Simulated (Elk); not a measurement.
**Optical spectrum of PbO2 (Plattnerite), level by level**

Aim: to see which settings the spectrum of PbO2 (Plattnerite) depends on, and what each costs.

Calculated with Elk 11.2.3 (patched build); DFT, LDA, all-electron APW+lo, Dirac cores, scalar-relativistic bands, independent-particle optical response without local fields.

**1. The structure**

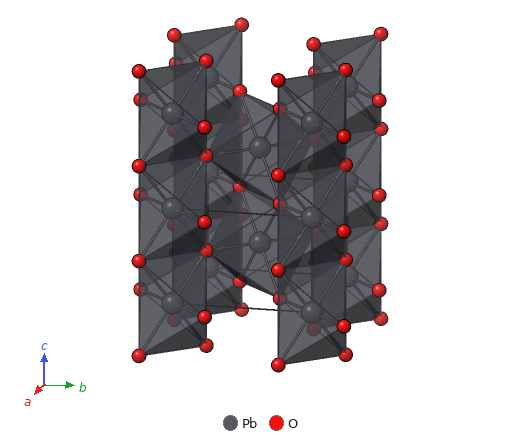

The cell as given, slightly off an axis (lead dark grey, oxygen red). 1×1×2 cells are drawn. Some periodic images of atoms are drawn too.

Structure file:

```cif
data_structure
_symmetry_space_group_name_H-M 'P 1'
_symmetry_Int_Tables_number 1
_cell_length_a 4.9577
_cell_length_b 4.9577
_cell_length_c 3.3879
_cell_angle_alpha 90.000
_cell_angle_beta 90.000
_cell_angle_gamma 90.000
_cell_volume 83.27
loop_
_atom_site_label
_atom_site_type_symbol
_atom_site_fract_x
_atom_site_fract_y
_atom_site_fract_z
_atom_site_occupancy
Pb1 Pb 0.50000 0.50000 0.50000 1
Pb2 Pb 0.00000 0.00000 0.00000 1
O3 O 0.80720 0.19280 0.50000 1
O4 O 0.69280 0.69280 0.00000 1
O5 O 0.19280 0.80720 0.50000 1
O6 O 0.30720 0.30720 0.00000 1
```

**2. Ground state**

The self-consistent density comes first; it also tells whether there is a gap, which decides the occupations and the need for a Drude term.

This step: DFT, LDA, all-electron APW+lo, Dirac cores, scalar-relativistic bands, ground state (Elk 11.2.3 (patched build)).

Input file elk.in:

```
tasks
  0
  120

xctype
  3

nempty
  8

lorbcnd
  .true.

rgkmax
  7.0

swidth
  0.0018375

maxscl
  100

epsengy
  1e-05

sppath
  './'

avec
  9.368695208057 0.000000000000 0.000000000000
  0.000000000000 9.368695208057 0.000000000000
  0.000000000000 0.000000000000 6.402203137620

atoms
  2
  'Pb.in'
  2
  0.500000000000 0.500000000000 0.500000000000   0.000 0.000 0.000
  0.000000000000 0.000000000000 0.000000000000   0.000 0.000 0.000
  'O.in'
  4
  0.807200000000 0.192800000000 0.500000000000   0.000 0.000 0.000
  0.692800000000 0.692800000000 0.000000000000   0.000 0.000 0.000
  0.192800000000 0.807200000000 0.500000000000   0.000 0.000 0.000
  0.307200000000 0.307200000000 0.000000000000   0.000 0.000 0.000

ngridk
  5 5 7
```

Launch:

```
OMP_NUM_THREADS=4 elk
```

Numbers of over 12 decimals in the logs are rounded to 6 here.

The program printed:

```text
┌─────────────────────────┐
│ Elk code version 11.2.3 │
└─────────────────────────┘

All units are atomic (Hartree, Bohr, etc.)

┌─────────────────────────────────────────────────┐
│ Ground-state run starting from atomic densities │
└─────────────────────────────────────────────────┘

Lattice vectors :
   9.368695208       0.000000000       0.000000000
   0.000000000       9.368695208       0.000000000
   0.000000000       0.000000000       6.402203138

Reciprocal lattice vectors :
  0.6706574574       0.000000000       0.000000000
[...]
muffin-tins (core leakage)
  species : 1 (Pb)
[...]
species : 2 (O)
[...]
atom 3                    :    7.006741556     ( -0.4192856331E-05)
   atom 4                    :    7.006741556     ( -0.4192856331E-05)
 total in muffin-tins        :    187.0769876
 total calculated charge     :    195.9841892
 total charge                :    196.0000000
 error                       :   0.1581078295E-01

┌──────────────────────────────┐
│ Self-consistent loop stopped │
└──────────────────────────────┘

Warning : core states of species 1 leak from the muffin-tin :   0.6375425217E-02

Wrote STATE.OUT
[key lines of the parts left out:]
total energy                :     -42133.929379480
```

The job ended after 59 s (4 threads of Arm Neoverse N1, shared host; peak memory 0.23 GiB; 3.7 min of CPU time).

This step gave:

| Property | Result |
| --- | --- |
| total energy | -42134 Ha |
| Fermi energy | 4.351 eV |
| DOS at the Fermi level | 0.1843 states/eV/cell |

There are states at the Fermi level within the smearing, so the occupations stay smeared and the carriers get a Drude term.

**3. Independent particles**

The spectrum is a sum over vertical transitions between filled and empty bands at the fixed density, so many empty bands are needed.

This step: DFT, LDA, all-electron APW+lo, Dirac cores, scalar-relativistic bands, independent-particle optical response without local fields (Elk 11.2.3 (patched build)).

Changes to elk.in since step 2:

```diff
@@ -1,4 +1,10 @@
 tasks
-  0
-  120
+  121
+
+optcomp
+  1 1
+  3 3
+
+intraband
+  .true.
 
@@ -17,9 +23,7 @@
 swidth
-  0.0018375
+  0.0055124
 
-maxscl
-  100
-
-epsengy
-  1e-05
+wplot
+  400 100 0
+  0.0 0.58799
```

Launch:

```
OMP_NUM_THREADS=4 elk
```

The program printed:

```text
┌─────────────────────────────────┐
│ Elk code version 11.2.3 started │
└─────────────────────────────────┘

┌────────────────────┐
│ Current task : 121 │
└────────────────────┘
Info(checkmt): changed muffin-tin radius of species 1 (Pb) from   2.8000 to   2.4471
Info(checkmt): changed muffin-tin radius of species 2 (O) from   1.8000 to   1.5731

Info(findsymcrys): atomic basis shift (lattice) :
  0.5000000000      0.5000000000      0.5000000000
See GEOMETRY.OUT for new atomic positions

Info(dielectric):
 dielectric tensor written to EPSILON_ij.OUT
 optical conductivity written to SIGMA_ij.OUT
 plasma frequency written to PLASMA_ij.OUT
 for components
  i = 1, j = 1
  i = 3, j = 3

┌──────────────────┐
│ Elk code stopped │
└──────────────────┘
```

Wall time 3.2 s (4 threads); peak memory 0.04 GiB.

This step gave:

```
Drude plasma energy, first axis : 1.506 eV
```

The Im ε has structure finer than the step of the table below, so its rows give means over 1 eV, whole bins alone (the curve runs from 0.32 to 16.0 eV). Peaks (eV: height): E ∥ x 0.9: 5.01, 1.6: 4.82, 4.3: 6.27, 5.6: 3.33, 6.7: 3.51, 7.7: 4.25, 8.4: 3.75; E ∥ z 0.9: 3.31, 2.3: 5.73, 3.7: 5.94, 5.2: 5.79, 5.6: 4.97, 7.0: 8.67, 7.9: 7.35.

Sum at mesh points, not converged in k. Table of Im ε by photon energy; means over each step:

```csv
photon energy (eV),E ∥ x,E ∥ z
1,3.65,2.08
2,2.88,4.03
3,3.00,3.30
4,5.64,4.97
5,3.89,4.68
6,2.83,4.57
7,3.24,7.43
8,3.61,5.70
9,2.66,3.05
10,2.17,1.60
11,1.98,2.22
12,2.27,2.59
13,2.90,1.69
14,2.31,1.78
15,2.09,1.76
```

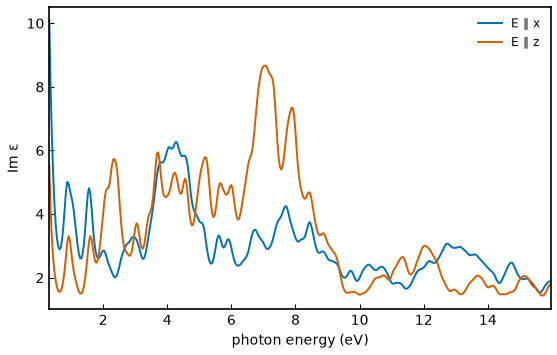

Im ε against photon energy.

**4. Ground state with PBE**

The potential changes, so the ground state is converged anew from the last density.

This step: DFT, PBE, all-electron APW+lo, Dirac cores, scalar-relativistic bands, ground state (Elk 11.2.3 (patched build)).

Changes to elk.in since step 3:

```diff
@@ -1,13 +1,7 @@
 tasks
-  121
-
-optcomp
-  1 1
-  3 3
-
-intraband
-  .true.
+  1
+  120
 
 xctype
-  3
+  20
 
@@ -23,7 +17,9 @@
 swidth
-  0.0055124
+  0.0018375
 
-wplot
-  400 100 0
-  0.0 0.58799
+maxscl
+  100
+
+epsengy
+  1e-05
```

Launch:

```
OMP_NUM_THREADS=4 elk
```

The program printed:

```text
 0.6381207224E-02)
   atom 2                    :    79.52448654     (  0.6381207224E-02)
  species : 2 (O)
   atom 1                    :    7.007446545     ( -0.1028109224E-06)
   atom 2                    :    7.007446545     ( -0.1028109224E-06)
[...]
total in muffin-tins        :    187.0787593
 total calculated charge     :    195.9841604
 total charge                :    196.0000000
 error                       :   0.1583957176E-01

[...]
muffin-tins (core leakage)
  species : 1 (Pb)
[...]
species : 2 (O)
[...]
atom 3                    :    7.041056602     ( -0.1154319813E-06)
   atom 4                    :    7.041056602     ( -0.1154319813E-06)
 total in muffin-tins        :    187.1672525
 total calculated charge     :    195.9842703
 total charge                :    196.0000000
 error                       :   0.1572970006E-01

┌──────────────────────────────┐
│ Self-consistent loop stopped │
└──────────────────────────────┘

Warning : core states of species 1 leak from the muffin-tin :   0.6299584299E-02

Wrote STATE.OUT
[key lines of the parts left out:]
total energy                :     -42158.214565687
```

It took 62 s on 4 threads; peak memory 0.24 GiB.

This step gave:

* total energy: -42158 Ha
* Fermi energy: 4.667 eV
* DOS at the Fermi level: 0.1764 states/eV/cell

**5. Functional PBE**

Another local or semilocal functional on the same cell shows how much of the result is the choice of functional.

This step: DFT, PBE, all-electron APW+lo, Dirac cores, scalar-relativistic bands, independent-particle optical response without local fields (Elk 11.2.3 (patched build)).

Changes to elk.in since step 4:

```diff
@@ -1,4 +1,10 @@
 tasks
-  1
-  120
+  121
+
+optcomp
+  1 1
+  3 3
+
+intraband
+  .true.
 
@@ -17,9 +23,7 @@
 swidth
-  0.0018375
+  0.0055124
 
-maxscl
-  100
-
-epsengy
-  1e-05
+wplot
+  400 100 0
+  0.0 0.58799
```

Launch:

```
OMP_NUM_THREADS=4 elk
```

The program printed:

```text
┌─────────────────────────────────┐
│ Elk code version 11.2.3 started │
└─────────────────────────────────┘

Info(readinput): the functional depends on the density's gradient
 muffin-tin radial points multiplied by    2.00000
 (not where nrmtscf is given)

┌────────────────────┐
│ Current task : 121 │
└────────────────────┘
Info(checkmt): changed muffin-tin radius of species 1 (Pb) from   2.8000 to   2.4471
Info(checkmt): changed muffin-tin radius of species 2 (O) from   1.8000 to   1.5731

Info(findsymcrys): atomic basis shift (lattice) :
  0.5000000000      0.5000000000      0.5000000000
See GEOMETRY.OUT for new atomic positions

Info(dielectric):
 dielectric tensor written to EPSILON_ij.OUT
 optical conductivity written to SIGMA_ij.OUT
 plasma frequency written to PLASMA_ij.OUT
 for components
  i = 1, j = 1
  i = 3, j = 3

┌──────────────────┐
│ Elk code stopped │
└──────────────────┘
```

It took 3.4 s on 4 threads; peak memory 0.04 GiB; 13 s of CPU time.

Numbers from this step:

```
Drude plasma energy, first axis : 1.423 eV
```

The Im ε, E ∥ x has structure finer than the step of the table below, so its rows give means over 1 eV, whole bins alone (the curve runs from 0.32 to 16.0 eV). Peaks (eV: height): base run 0.9: 5.01, 1.6: 4.82, 4.3: 6.27, 5.6: 3.33, 6.7: 3.51, 7.7: 4.25, 8.4: 3.75; functional PBE 1.0: 4.61, 1.6: 4.67, 3.0: 3.22, 4.4: 6.34, 5.7: 3.29, 7.9: 3.86, 8.7: 3.49.

The runs together, line E ∥ x. Table of Im ε, E ∥ x by photon energy; means over each step:

```csv
photon energy (eV),base run,functional PBE
1,3.65,3.22
2,2.88,2.86
3,3.00,2.78
4,5.64,5.30
5,3.89,4.07
6,2.83,2.73
7,3.24,2.94
8,3.61,3.26
9,2.66,2.79
10,2.17,2.05
11,1.98,2.06
12,2.27,1.90
13,2.90,2.69
14,2.31,2.52
15,2.09,2.06
```

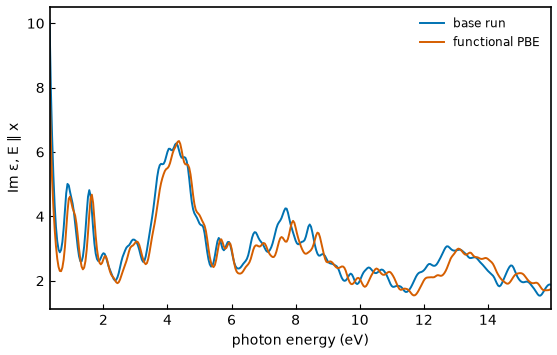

Im ε, E ∥ x, plotted against photon energy.

The Drude plasma energy along the first axis goes from 1.51 to 1.42 eV, at about the same cost with the bands' step included (this step alone took 3.4 s, against 3.2 s).

**6. Ground state with TB-mBJ**

This step: DFT, mBJ, all-electron APW+lo, Dirac cores, scalar-relativistic bands, ground state (Elk 11.2.3 (patched build)).

Changes to elk.in since step 5:

```diff
@@ -1,13 +1,10 @@
 tasks
-  121
-
-optcomp
-  1 1
-  3 3
-
-intraband
-  .true.
+  1
+  120
 
 xctype
-  20
+  100 208 12
+
+metagga
+  .true.
 
@@ -23,7 +20,9 @@
 swidth
-  0.0055124
+  0.0018375
 
-wplot
-  400 100 0
-  0.0 0.58799
+maxscl
+  100
+
+epsengy
+  1e-05
```

Launch:

```
OMP_NUM_THREADS=4 elk
```

The program printed:

```text
     :    7.042611231     (  0.1236570526E-06)
   atom 2                    :    7.042611231     (  0.1236570526E-06)
   atom 3                    :    7.042611231     (  0.1236570526E-06)
   atom 4                    :    7.042611231     (  0.1236570526E-06)
 total in muffin-tins        :    187.1709331
 total calculated charge     :    195.9842754
 total charge                :    196.0000000
 error                       :   0.1572456467E-01

Tran-Blaha '09 constant c :    1.361737843

[...]
species : 1 (Pb)
[...]
species : 2 (O)
[...]
atom 3                    :    7.197108388     (  0.9975489346E-07)
   atom 4                    :    7.197108388     (  0.9975489346E-07)
 total in muffin-tins        :    187.5340223
 total calculated charge     :    195.9848710
 total charge                :    196.0000000
 error                       :   0.1512898753E-01

Tran-Blaha '09 constant c :    1.414918245

┌──────────────────────────────┐
│ Self-consistent loop stopped │
└──────────────────────────────┘

Warning : core states of species 1 leak from the muffin-tin :   0.5731042050E-02

Wrote STATE.OUT
[key lines of the parts left out:]
total energy                :     -41341.787112006
```

Wall time 5.1 min (4 threads); peak memory 0.58 GiB; 18 min of CPU time.

Numbers from this step:

| Item | Value |
| --- | --- |
| Fermi energy | 5.595 eV |
| DOS at the Fermi level | 0.1905 states/eV/cell |

**7. Functional TB-mBJ**

TB-mBJ opens gaps towards measured values at semilocal cost, and tends to narrow the bands.

This step: DFT, mBJ, all-electron APW+lo, Dirac cores, scalar-relativistic bands, independent-particle optical response without local fields (Elk 11.2.3 (patched build)).

Changes to elk.in since step 6:

```diff
@@ -1,4 +1,10 @@
 tasks
-  1
-  120
+  121
+
+optcomp
+  1 1
+  3 3
+
+intraband
+  .true.
 
@@ -20,9 +26,7 @@
 swidth
-  0.0018375
+  0.0055124
 
-maxscl
-  100
-
-epsengy
-  1e-05
+wplot
+  400 100 0
+  0.0 0.58799
```

Launch:

```
OMP_NUM_THREADS=4 elk
```

The program printed:

```text
┌─────────────────────────────────┐
│ Elk code version 11.2.3 started │
└─────────────────────────────────┘

Info(readinput): parameters set by metagga option
 lmaxi : 2
 gmaxvr :    16.00000000
 nrmtscf :    3.000000000
 msmgmt : 4
 epspot :    1000000.000
 epsengy :   0.1000000000E-05
 rminall :   0.1000000000E-04

┌────────────────────┐
│ Current task : 121 │
└────────────────────┘
Info(checkmt): changed muffin-tin radius of species 1 (Pb) from   2.8000 to   2.4471
Info(checkmt): changed muffin-tin radius of species 2 (O) from   1.8000 to   1.5731

Info(findsymcrys): atomic basis shift (lattice) :
  0.5000000000      0.5000000000      0.5000000000
See GEOMETRY.OUT for new atomic positions

Info(dielectric):
 dielectric tensor written to EPSILON_ij.OUT
 optical conductivity written to SIGMA_ij.OUT
 plasma frequency written to PLASMA_ij.OUT
 for components
  i = 1, j = 1
  i = 3, j = 3

┌──────────────────┐
│ Elk code stopped │
└──────────────────┘
```

Run time: 3.8 s. Hardware: 4 threads; peak memory 0.07 GiB; 14 s of CPU time.

This step gave:

```
Drude plasma energy, first axis : 1.272 eV
```

TB-mBJ gaps from this build of Elk lie 0.1 to 0.25 eV off published all-electron values in test cases.

The Im ε, E ∥ x has structure finer than the step of the table below, so its rows give means over 1 eV, whole bins alone (the curve runs from 0.32 to 16.0 eV). Peaks (eV: height): base run 0.9: 5.01, 1.6: 4.82, 4.3: 6.27, 5.6: 3.33, 6.7: 3.51, 7.7: 4.25, 8.4: 3.75; functional TB-mBJ 1.7: 2.70, 2.4: 2.78, 3.8: 3.04, 5.1: 5.77, 6.4: 3.30, 9.4: 3.07, 15.6: 2.55.

The runs together, line E ∥ x. Table of Im ε, E ∥ x by photon energy; means over each step:

```csv
photon energy (eV),base run,functional TB-mBJ
1,3.65,1.29
2,2.88,2.02
3,3.00,1.61
4,5.64,2.47
5,3.89,4.52
6,2.83,3.20
7,3.24,2.10
8,3.61,1.88
9,2.66,1.80
10,2.17,2.08
11,1.98,1.90
12,2.27,1.67
13,2.90,1.59
14,2.31,1.46
15,2.09,2.07
```

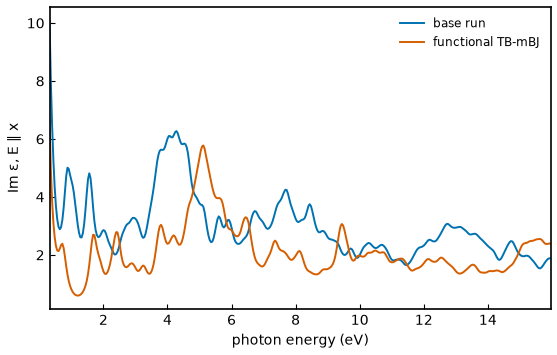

Im ε, E ∥ x, plotted against photon energy.

The Drude plasma energy along the first axis goes from 1.51 to 1.27 eV, at 5.0 times the base run's time with the bands' step included (this step alone took 3.8 s, against 3.2 s).

**8. Runs side by side**

Times include the step that made the bands; memory is that of the last step alone.

Times are for 4 threads of Arm Neoverse N1, shared host. The series side by side:

```csv
no.,run,"Drude plasma energy, first axis (eV)",time,memory (GiB)
1,independent particles,1.506,62 s,0.04
2,functional PBE,1.423,65 s,0.04
3,functional TB-mBJ,1.272,5.2 min,0.07
```

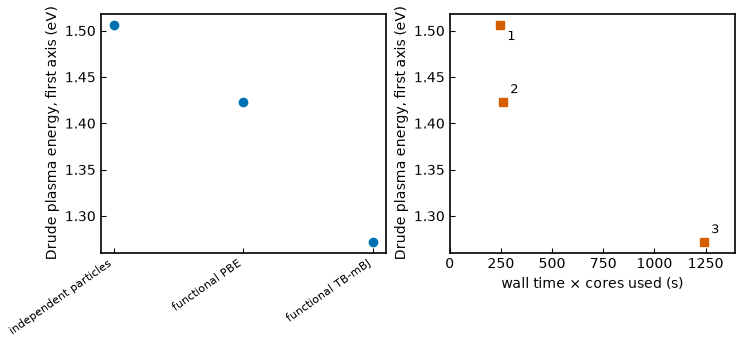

The series as plots; the last panel sets the first result against cost, with the runs numbered as in the table.

**9. Summary of results**

| Property | Result |
| --- | --- |
| Drude plasma energy, first axis | 1.51 eV |

The Drude plasma energy along the first axis moves most in “functional TB-mBJ” (-16 %) and “functional PBE” (-5 %). Along x the bare Drude plasma energy is 1.5 eV; Re ε first rises through zero at 0.49 eV, far lower, because interband transitions screen the carriers. Im ε is 4.2 there, so the loss peak at that energy is weak. Across the runs of step 8 the Drude plasma energy, first axis runs from 1.27 eV (functional TB-mBJ) to 1.51 eV (independent particles), while the wall time spans a factor of 5.0. The carriers' damping of 0.15 eV is typed, not computed; at 0.8 eV the carriers give 15 % of Im ε along the first axis; the rest comes from the sum over bands, which at low energy also holds close bands and the noise of the mesh. Spin-orbit coupling is left out although heavy atoms are present. In the base run the sum runs over mesh points 0.26 Å⁻¹ apart with no interpolation, so peaks are partly noise of the mesh, and the Drude plasma energy, a sum over the Fermi surface, isn't converged.

[Machine, clock and banner lines and Python warnings are left out of the logs.]

[Logs are printed without paths, hosts, clocks, repeated set-up lines and the standing remarks that a program may print on its own settings, such as how far it seeks lower states.]

[Hosts, paths, dates, database ids (printed as entryN), source tags and the programs' standing remarks are cut or masked in the printed files.]
